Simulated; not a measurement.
**ESR parameters of Ba2Cu(PO4)2**

What g values does Ba2Cu(PO4)2 have, along which axes, and how far do they hang on the level of theory? The results are then compared with published measurements.

Program: an electronic-structure code. Level of theory: DFT, PBEsol+U, plane-wave PAW, PAW set soft_2, collinear spin, scalar-relativistic. Results are calculated unless marked as measured.

This is a report of a sequence of runs, with most program output left out.

### Step 1. The structure

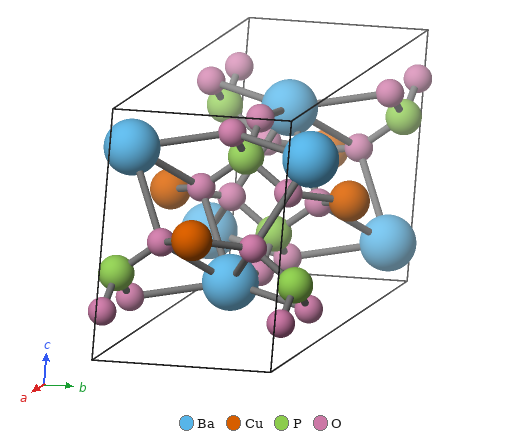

The cell as given, slightly off an axis (barium blue, copper orange, phosphorus green, oxygen pink). This picture shows the conventional cell, with its axes. Some periodic images of atoms are drawn too.

The structure is a relaxed one from the Materials Project, so its cell can be off by a few per cent.

The primitive cell that is run holds one Cu ion, whose images are parallel to it.

### Step 2. The main run

One collinear run gives the spin density, also at the nuclei; a second pass then couples the two spin channels by spin-orbit coupling for several directions of the moment, which gives orbital moments and direction energies. U = 5 eV on Cu is meant to offset the tendency of semilocal functionals to spread the spin.

Input file input.yaml:

```yaml
crystal:
  lattice:
    - [6.1174097331, -2.57168958, 0.0]
    - [6.1174097331, 2.57168958, 0.0]
    - [-1.8716624189, 0.0, 6.6578749769]
  atoms:
    - { symbol: Ba, position: [0.17358797, 0.17358797, 0.21515299] }
    - { symbol: Ba, position: [0.82641203, 0.82641203, 0.78484701] }
    - { symbol: Cu, position: [0.5, 0.5, 0.5], spin: 1.0 }
    - { symbol: P, position: [0.13273214, 0.13273214, 0.701389] }
    - { symbol: P, position: [0.86726786, 0.86726786, 0.298611] }
    - { symbol: O, position: [0.2542845, 0.2542845, 0.84053763] }
    - { symbol: O, position: [0.95314137, 0.95314137, 0.1770632] }
    - { symbol: O, position: [0.04685863, 0.04685863, 0.8229368] }
    - { symbol: O, position: [0.7457155, 0.7457155, 0.15946237] }
    - { symbol: O, position: [0.36483697, 0.8775571, 0.56313542] }
    - { symbol: O, position: [0.1224429, 0.63516303, 0.43686458] }
    - { symbol: O, position: [0.63516303, 0.1224429, 0.43686458] }
    - { symbol: O, position: [0.8775571, 0.36483697, 0.56313542] }
magnetization:
  spin_polarized: true
kpoints:
  mp_grid: { grid: [3, 3, 3] }
scf:
  lower_state_search: "off"
  occupations: { method: fermi_dirac, width: 0.01 }
hamiltonian:
  xc: pbesol
  hubbard: [{ species: Cu, l: d, u_eff: 5 }]
output:
  efg:
    contact_densities: true
    quadrupole_moments_barn: { Ba: 0.236, Cu: -0.22, O: -0.02558 }
  forces: true
  eigenstates:
    nscf_kmesh: { grid: [3, 3, 3] }
    top_band: c81
    magnetocrystalline_anisotropy:
      directions: [[1, 0, 0], [0, 1, 0], [0, 0, 1], [1, 1, 0], [1, 0, 1], [0, 1, 1]]
# [... lines on directions and stored grids left out ...]
```

Launch:

```sh
$ dft run input.yaml --threads 4 --pin off --max-ram 9216MiB --backend cpu --events-out ev --progress --plain --runs-dir out
```

Run time: 73 s. Hardware: 4 threads of Arm Neoverse V1, shared host; peak memory 1.1 GiB.

The cell carries 1.00 μB, S = 1/2 on each ion. Cu (atom 3) has 4 O at 1.94 Å round it and 0.65 μB in its sphere.

From the anisotropy table, summed over the spheres:

| direction | energy (meV) | orbital moment (μB) | on atom 3 (μB) |
| --- | --- | --- | --- |
| [1 0 0] | 0.0000 | 0.0467 | 0.0488 |
| [0 1 0] | -0.0625 | 0.0335 | 0.0365 |
| [0 0 1] | 0.3235 | 0.1078 | 0.1151 |
| [1 1 0] | -0.0312 | 0.0401 | 0.0427 |
| [1 0 1] | 0.0078 | 0.0495 | 0.0515 |
| [0 1 1] | 0.1303 | 0.0706 | 0.0758 |

With g(n) = 2.0023 + L(n)/S, L and S summed over the cell's ions (S = 1/2), fitted to a symmetric tensor and averaged over the point group, the principal values are:

| g | axis x | axis y | axis z |
| --- | --- | --- | --- |
| 2.0693 | 0.00 | 1.00 | 0.00 |
| 2.0744 | 0.93 | 0.00 | 0.36 |
| 2.2392 | -0.36 | 0.00 | 0.93 |

For S = 1/2 there is no zero-field splitting, so the direction energies aren't used.

Contact couplings, A_iso = (4μ₀/3h) μB g_N μN ρ_s(0)/2S, with the ion's S:

| atom | nucleus | atoms with this value | A_iso (MHz) |
| --- | --- | --- | --- |
| 3 | ⁶³Cu | 1 | -281.2 |
| 10 | ¹⁷O | 4 | -47.3 |
| 4 | ³¹P | 2 | 6.9 |
| 1 | ¹³⁷Ba | 2 | -2.3 |
| 6 | ¹⁷O | 2 | -1.9 |
| 7 | ¹⁷O | 2 | 0.7 |

The ion's own value rests on core polarisation and comes out too small in this program at this level.

### Step 3. The ladder

No level is known beforehand to be right for these quantities, so the functional, U, numerical settings and the positions are varied. All functionals run on PAW datasets made for PBE.

Times are on 4 threads of Arm Neoverse V1, shared host.

| run | mesh | time | moment (μB) | g₁ | g₂ | g₃ | A_iso ⁶³Cu (MHz) | A_iso ¹⁷O (MHz) |
| --- | --- | --- | --- | --- | --- | --- | --- | --- |
| PBEsol+U Cu 5 eV | 3×3×3 | 73 s | 1.00 | 2.0693 | 2.0744 | 2.2392 | -281.2 | -47.3 |
| PBEsol | 3×3×3 | 70 s | 1.00 | 2.0598 | 2.0651 | 2.2128 | -299.0 | -48.4 |
| LDA | 3×3×3 | 33 s | 1.00 | 2.0612 | 2.0672 | 2.2262 | -252.5 | -47.9 |
| PBEsol+U Cu 3 eV | 3×3×3 | 71 s | 1.00 | 2.0647 | 2.0699 | 2.2269 | -287.0 | -47.9 |
| PBEsol+U Cu 7.5 eV | 3×3×3 | 75 s | 1.00 | 2.0778 | 2.0827 | 2.2610 | -275.6 | -45.8 |
| r2SCAN | 3×3×3 | 53 s | 1.00 | - | - | - | -338.8 | -53.6 |
| PBEsol+U Cu 5 eV, relaxed positions | 3×3×3 | 73 s | 1.00 | 2.0693 | 2.0745 | 2.2387 | -281.3 | -45.7 |
| PBEsol+U Cu 5 eV, coarser mesh | 2×2×2 | 61 s | 1.00 | 2.0695 | 2.0747 | 2.2404 | -281.2 | -46.5 |
| PBEsol+U Cu 5 eV, finer mesh | 5×5×3 | 1.7 min | 1.00 | 2.0694 | 2.0744 | 2.2393 | -281.2 | -47.4 |
| PBEsol+U Cu 5 eV, 50 % more empty bands | 3×3×3 | 78 s | 1.00 | 2.0690 | 2.0740 | 2.2381 | -281.2 | -47.3 |
| PBEsol+U Cu 5 eV, cutoff 750 eV | 3×3×3 | 99 s | 1.00 | 2.0693 | 2.0744 | 2.2392 | -280.4 | -47.3 |
| PBEsol+U Cu 5 eV, cutoff 350 eV | 3×3×3 | 67 s | 1.00 | 2.0690 | 2.0741 | 2.2383 | -280.6 | -47.2 |
| PBEsol+U Cu 5 eV, smearing 0.05 eV | 3×3×3 | 74 s | 1.00 | 2.0693 | 2.0744 | 2.2392 | -281.2 | -47.3 |
| LDA+U Cu 5 eV | 3×3×3 | 33 s | 1.00 | 2.0697 | 2.0755 | 2.2519 | -238.7 | -47.3 |
| HSE06 | 2×2×2 | 64 s | 1.00 | - | - | - | -430.3 | -51.8 |

### Step 4. What goes wrong with a bad setting

One setting is now spoilt on purpose, to see whether the program objects and how far the results move.

Edit input.yaml of step 2 so:

```diff
@@ -26,2 +26,3 @@
   occupations: { method: fermi_dirac, width: 0.01 }
+  max_iter: 5
 hamiltonian:
@@ -39,2 +40 @@
       directions: [[1, 0, 0], [0, 1, 0], [0, 0, 1], [1, 1, 0], [1, 0, 1], [0, 1, 1]]
-# [... lines on directions and stored grids left out ...]
```

Elapsed: 9.1 s, on 4 threads; peak memory 0.85 GiB.

The SCF did not converge, so its numbers describe nothing. The fault: the SCF is cut off. The fix: allow the SCF enough cycles.

### Step 5. Comparison with measurements

| quantity | measured | calculated | run | agreement |
| --- | --- | --- | --- | --- |
| mean of the principal g values | 2.15 [1] | 2.128 (2.128 relaxed) | PBEsol+U Cu 5 eV | 85 % of the shift from 2.0023 |

[1] EPR powder spectra; “Study of one-dimensional nature of (Sr,Ba)2Cu(PO4)2 and BaCuP2O7 via 31P NMR” (2004; arxiv:cond-mat/0408530). In a concentrated magnet the measured line also shifts with demagnetisation and short-range order, most at low temperature and high field.

### Step 6. Outcome

```json
{
  "spin": "S = 1/2 on Cu (as for Cu²⁺ d⁹), 4 O at 1.94 Å",
  "g": "2.0693, 2.0744, 2.2392",
  "A_iso on Cu, atom 3": "-281.2 MHz (⁶³Cu), unsettled: -430.3 to -238.7 over the runs",
  "A_iso on O, atom 10": "-47.3 MHz (¹⁷O)",
  "A_iso on P, atom 4": "6.9 MHz (³¹P), unsettled: 3.9 to 7.8 over the runs",
  "A_iso on Ba, atom 1": "-2.3 MHz (¹³⁷Ba), unsettled: -3.6 to -2.0 over the runs"
}
```

**Reading.** As a paramagnet of local spins, Ba2Cu(PO4)2 has S = 1/2 on each ion and g = 2.0693, 2.0744, 2.2392 (PBEsol+U Cu 5 eV); the run puts the contact coupling on Cu at -281 MHz. Against experiment the mean of the principal g values is off by -0.022. The shift is positive: in a shell more than half full the orbital moment adds to the spin. One large and two small shifts mark a hole in the d(x²−y²) orbital of a flat or pyramidal site. The mean g shift is +0.110 at U = 0 eV, +0.118 at U = 3 eV, +0.125 at U = 5 eV and +0.138 at U = 7.5 eV. The changes tried in mesh, the number of bands, cutoff and smearing move g by 0.0012 at most. Over the levels the principal g values move by up to 0.0482. The hybrid run has a coarser mesh, so its couplings may mix the effects of exchange and sampling. Relaxing moves the coupling on P (atom 4) from 6.9 to 4.3 MHz, so it isn't settled. Relaxing the positions moves the mean g by -0.0001. Forces of up to 0.8 eV/Å remain on the given positions, so the site's shape, and with it g and the couplings, may be off. Orbital moments are counted in the atomic spheres alone, and such calculations usually give late ions like this one too small a g shift. The contact coupling of a d ion comes from core polarisation, which the runs underestimate, at times by more than half, by the functional and perhaps by the program's treatment of the core; the orbital part of the hyperfine coupling isn't included. Contact couplings are scalar-relativistic, without spin-orbit terms, which matters on the heavy nuclei. The parallel pattern is a device, not a claim about the crystal's order. In it the couplings also hold the fields sent by neighbouring ions, which cancel in part in other patterns, so they aren't those of a dilute ion.

Not shown: 2 runs that were refused and 1 run that ended in an error.

[Logs are printed without paths, hosts, clocks, repeated set-up lines and the standing remarks that a program may print on its own settings, such as how far it seeks lower states.]

[Hosts, paths, dates, database ids (printed as entryN), source tags and the programs' standing remarks are cut or masked in the printed files.]

[A later check with an all-electron program, on Mn²⁺ in one crystal, gave about the same coupling, so for Mn the shortfall against experiment is probably not the program's treatment of the core; other ions were not checked so.]
